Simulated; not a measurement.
# LiPtF6: parallel and opposed starts, part 2 of 2

Wanted: the moments of LiPtF6 and the energy of each order that was tried.

Plane-wave spin-polarised DFT; first run at LDA with U = 1.5 eV on Pt d; each input names its own settings.

So far, largest site moment (μB): step 2 (run 1 (ferro +)) 0.310; step 3 (start 2: antiferro q=(0,1/2,1/2) +−) 0.220.

### Step 4. Run 3 (antiferro q=(1/2,1/2,1/2) +−)

Level of this step: LDA with U = 1.5 eV on Pt d; plane-wave spin-polarised DFT, collinear, default PAW files, self-consistent single point.

The density is converged from the given moments; the state reached depends on that start.

The shells start from the occupation matrices of the lowest run so far, in the hope that the orders share one orbital state.

This order needs a doubled cell of 16 atoms.

This run holds the same structure in another cell (a 5.321 → 10.642 Å, b 10.642 → 9.436 Å, α 27.5 → 30.2°, β 49.8 → 27.5°, γ 55.1 → 27.5°).

File input.yaml:

```yaml
crystal:
  lattice:
    - [4.9200306354, 2.8405810118, 8.998715677]
    - [0.0, 2.8405810118, 8.998715677]
    - [2.4600153177, -1.4202905059, 8.998715677]
  atoms:
    - { symbol: Li, position: [0.75, 0.5, 0.5] }
    - { symbol: Li, position: [0.25, 0.5, 0.5] }
    - { symbol: Pt, position: [0.0, 0.0, 0.0], spin: 1.0 }
    - { symbol: Pt, position: [0.5, 0.0, 0.0], spin: -1.0 }
    - { symbol: F, position: [0.76434006, 0.1005187, 0.75841737] }
    - { symbol: F, position: [0.26434006, 0.1005187, 0.75841737] }
    - { symbol: F, position: [0.13514124, 0.38761619, 0.1005187] }
    - { symbol: F, position: [0.63514124, 0.38761619, 0.1005187] }
    - { symbol: F, position: [0.47724257, 0.75841737, 0.38761619] }
    - { symbol: F, position: [0.97724257, 0.75841737, 0.38761619] }
    - { symbol: F, position: [0.73565994, 0.8994813, 0.24158263] }
    - { symbol: F, position: [0.23565994, 0.8994813, 0.24158263] }
    - { symbol: F, position: [0.36485876, 0.61238381, 0.8994813] }
    - { symbol: F, position: [0.86485876, 0.61238381, 0.8994813] }
    - { symbol: F, position: [0.02275743, 0.24158263, 0.61238381] }
    - { symbol: F, position: [0.52275743, 0.24158263, 0.61238381] }
magnetization:
  spin_polarized: true
kpoints:
  mp_grid: { grid: [4, 8, 8] }
hamiltonian:
  xc: lda
  hubbard:
    occupation_matrices:
      a1_more:
        matrix:
          - [0.9891, 0.0, 0.0, 0.0, 0.0]
          - [0.0, 0.6531, 0.0, -0.2344, -0.0413]
          - [0.0, 0.0, 0.6531, -0.0413, 0.2344]
          - [0.0, -0.2344, -0.0413, 0.8221, 0.0]
          - [0.0, -0.0413, 0.2344, 0.0, 0.8221]
      a1_less:
        matrix:
          - [0.8004, 0.0, 0.0, 0.0, 0.0]
          - [0.0, 0.619, 0.0, -0.1954, -0.0297]
          - [0.0, 0.0, 0.619, -0.0297, 0.1954]
          - [0.0, -0.1954, -0.0297, 0.7606, 0.0]
          - [0.0, -0.0297, 0.1954, 0.0, 0.7606]
    sites:
      - { site: 2, l: d, u_eff: 1.5, starting_ns: [{ spin: up, occupation_matrix: a1_more }, { spin: down, occupation_matrix: a1_less }] }
      - { site: 3, l: d, u_eff: 1.5, starting_ns: [{ spin: up, occupation_matrix: a1_less }, { spin: down, occupation_matrix: a1_more }] }
    projectors: ortho-atomic
scf:
  occupations: { method: fermi_dirac, width: 0.02 }
  lower_state_search: "off"
checkpoint:
  write: ground.run
  compress: false
  write_wavefunctions: false
  write_every: 100000
```

Started as:

```bash
$ dft run input.yaml --threads 4 --pin off --max-ram 8192MiB --backend cpu --events-out ev --progress --plain --runs-dir out
```

Numbers of over 12 decimals in the logs are rounded to 6 here.

The program printed:

```text
[...]
Crystal: 16 atoms, lattice volume = 188.646 Å³
Basis set: ecut = 420 eV, 3739 PW (Γ), FFT grids on a1−a3, a2−a3, a3
Bands: 80, of which v1, the nominal top of the filled ones, is band 63 counted from 1 (62 counted from 0)
Symmetry: 6 space group operations
[...]
k-points: 46 of 256
[...]
Starting moments: Σ|m| = 2 μB on 2 of 16 sites
[...]
Free energy (F): -34409.910912 eV
[...]
Internal energy: -34409.890581 eV  (E = F + TS)
E sigma→0 (E₀):  -34409.900747 eV
Entropy (-TS):   -0.020331 eV (-1.271 meV/atom)
Fermi energy:    2.662802 eV
[...]
--- Specified on-site occupations, and those of the state reported ---
  electrons in the specified blocks: 14.9982 specified, 15.0003 found
[...]
Occupation matrices written to <dir>
[key lines of the parts left out:]
SCF converged after 15 iterations
Magnetization: 0.0000 μB (63.0000 up, 63.0000 down)
```

Elapsed: 15 s, on 4 threads of Arm Neoverse V1, shared host; peak memory 1.3 GiB.

Site moment by atom:

| atom | site moment (μB) |
| --- | --- |
| Li1 | 0.000 |
| Li2 | 0.000 |
| Pt3 | 0.247 |
| Pt4 | -0.247 |
| F5 | -0.065 |
| F6 | 0.065 |
| F7 | -0.065 |
| F8 | 0.065 |
| F9 | -0.065 |
| F10 | 0.065 |
| F11 | 0.065 |
| F12 | -0.065 |
| F13 | 0.065 |
| F14 | -0.065 |
| F15 | 0.065 |
| F16 | -0.065 |

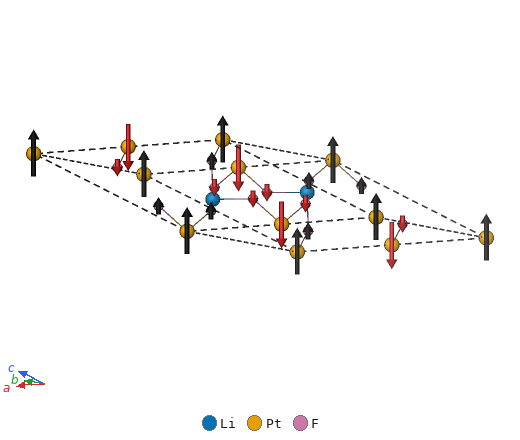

Site moment as arrows, the longest 0.247 μB. Up and down stand for the sign. Arrows give size and sign along the axis of quantisation, drawn up and down the page. Each arrow also spans its atom, so small moments look longer than they are. The two directions have two colours. Bonds to atoms that aren't drawn are left out. Some periodic images of atoms are drawn too.

The run ends antiferromagnetic, with moments up to 0.247 μB, 1.90 meV an atom above the first run in free energy.

### Step 5. Run 4 (antiferro q=(0,0,1/2) +−)

The density is converged from the given moments; the state reached depends on that start.

To compare like with like, the orbital state of the lowest run so far is carried over.

The cell is doubled to 16 atoms to hold this order.

This run holds the same structure in another cell (a 10.642 → 5.321 Å, b 9.436 → 5.321 Å, c 9.436 → 10.642 Å, α 30.2 → 55.1°, β 27.5 → 55.1°, γ 27.5 → 55.1°).

input.yaml, the sections that differ from step 4:

```yaml
crystal:
  lattice:
    - [2.4600153177, 1.4202905059, 4.4993578385]
    - [-2.4600153177, 1.4202905059, 4.4993578385]
    - [0.0, -5.6811620236, 8.998715677]
  atoms:
    - { symbol: Li, position: [0.5, 0.5, 0.25] }
    - { symbol: Li, position: [0.5, 0.5, 0.75] }
    - { symbol: Pt, position: [0.0, 0.0, 0.0], spin: 1.0 }
    - { symbol: Pt, position: [0.0, 0.0, 0.5], spin: -1.0 }
    - { symbol: F, position: [0.38761619, 0.1005187, 0.379208685] }
    - { symbol: F, position: [0.38761619, 0.1005187, 0.879208685] }
    - { symbol: F, position: [0.75841737, 0.38761619, 0.05025935] }
    - { symbol: F, position: [0.75841737, 0.38761619, 0.55025935] }
    - { symbol: F, position: [0.1005187, 0.75841737, 0.193808095] }
    - { symbol: F, position: [0.1005187, 0.75841737, 0.693808095] }
    - { symbol: F, position: [0.61238381, 0.8994813, 0.120791315] }
    - { symbol: F, position: [0.61238381, 0.8994813, 0.620791315] }
    - { symbol: F, position: [0.24158263, 0.61238381, 0.44974065] }
    - { symbol: F, position: [0.24158263, 0.61238381, 0.94974065] }
    - { symbol: F, position: [0.8994813, 0.24158263, 0.306191905] }
    - { symbol: F, position: [0.8994813, 0.24158263, 0.806191905] }
kpoints:
  mp_grid: { grid: [8, 8, 4] }
# magnetization, hamiltonian, scf, checkpoint: as in step 4
```

The program printed:

```text
[...]
Crystal: 16 atoms, lattice volume = 188.646 Å³
Basis set: ecut = 420 eV, 3703 PW (Γ)
Bands: 80, of which v1, the nominal top of the filled ones, is band 63 counted from 1 (62 counted from 0)
Symmetry: 2 space group operations
[...]
k-points: 132 of 256
[...]
Starting moments: Σ|m| = 2 μB on 2 of 16 sites
[...]
Free energy (F): -34409.912119 eV
[...]
Internal energy: -34409.893016 eV  (E = F + TS)
E sigma→0 (E₀):  -34409.902567 eV
Entropy (-TS):   -0.019103 eV (-1.194 meV/atom)
Fermi energy:    2.643685 eV
[...]
--- Specified on-site occupations, and those of the state reported ---
  electrons in the specified blocks: 14.9982 specified, 14.9999 found
[...]
Occupation matrices written to <dir>
[key lines of the parts left out:]
SCF converged after 18 iterations
Magnetization: 0.0000 μB (63.0000 up, 63.0000 down)
```

Elapsed: 50 s, on 4 threads; peak memory 2.7 GiB.

The run ends antiferromagnetic, with moments up to 0.259 μB, 1.83 meV an atom above the first run in free energy.

### Step 6. Ranking

Lowest of the starts tried; no proof of the ground state. Ranking, by row:

| typed order | final state | order kept | energy over the lowest (meV an atom) | energy (meV a magnetic atom) | largest moment (μB) | net moment (μB a cell) | atoms |
| --- | --- | --- | --- | --- | --- | --- | --- |
| ferro + | ferromagnetic | yes | 0 | 0 | 0.31 | 0.999 | 8 |
| antiferro q=(0,0,1/2) +- | antiferromagnetic | yes | 1.825 | 14.6 | 0.259 | 0 | 16 |
| antiferro q=(1/2,1/2,1/2) +- | antiferromagnetic | yes | 1.901 | 15.21 | 0.247 | 0 | 16 |
| antiferro q=(0,1/2,1/2) +- | antiferromagnetic | yes | 2.663 | 21.31 | 0.22 | 0 | 16 |

### Step 7. Do the couplings give these energies?

Couplings from a run on the lowest state (constrained moments), the nearest shells, then any above a tenth of the largest J:

| pair | distance (Å) | mean J (meV) | range within the shell (meV) |
| --- | --- | --- | --- |
| Pt–Pt | 4.92 | 1.64 | 0 |
| Pt–Pt | 5.32 | 2.37 | 0 |
| Pt–Pt | 7.25 | -0.112 | 0 |
| Pt–Pt | 8.52 | -0.0076 | 0 |
| Pt–Pt | 8.76 | -0.103 | 0.13 |
| Pt–Pt | 9.44 | -0.210 | 0 |
| Pt–Pt | 9.84 | -0.0219 | 0 |
| Pt–Pt | 10.64 | -0.0726 | 0 |

With E = −Σ J e·e over ordered pairs, summed pair by pair out to 11.19 Å, the orders cost (meV a magnetic atom):

| typed order | self-consistent | from the couplings |
| --- | --- | --- |
| ferro + | 0.0 | 0.0 |
| antiferro q=(0,0,1/2) +- | 14.6 | 18.6 |
| antiferro q=(1/2,1/2,1/2) +- | 15.2 | 24.4 |
| antiferro q=(0,1/2,1/2) +- | 21.3 | 28.5 |

### Step 8. Results

```
lowest state found                : ferromagnetic (typed ferro +)
largest site moment in that state : 0.310 μB
net moment a cell in that state   : 1 μB
next state                        : antiferromagnetic, 14.6 meV a magnetic atom higher
```

Of the runs that finished, the ferromagnetic state from the start «ferro +» lies lowest, with moments up to 0.310 μB, 15 meV a magnetic atom below the next, an antiferromagnetic state. The couplings rank the orders as the self-consistent runs do; the largest miss is 9.23 meV, on an order at 15.2 meV.

To bear in mind: Only free energies at a smearing of 0.02 eV are compared; with states at the Fermi level the differences shift at zero width. Only 4 distinct collinear end states were compared; further patterns, canted and longer-period orders are not in the ranking. The cell is a computed entry of a database, at its computed volume; whether it is the phase that this substance takes at low temperature was not checked, so the results belong to this structure alone. The self-consistent state leaves out spin–orbit coupling, though moments sit on 4d or 5d atoms.

[Logs and program files are shortened in this print: banners, set-up blocks, solver, clock and traceback lines can be left out without a mark of their own.]

[Logs are printed without paths, hosts, clocks, repeated set-up lines and the standing remarks that a program may print on its own settings, such as how far it seeks lower states.]

[Hosts, paths, dates, database ids (printed as entryN), source tags and the programs' standing remarks are cut or masked in the printed files.]

[Where a cell is said to come from a database of computed structures, the database is the Materials Project.]
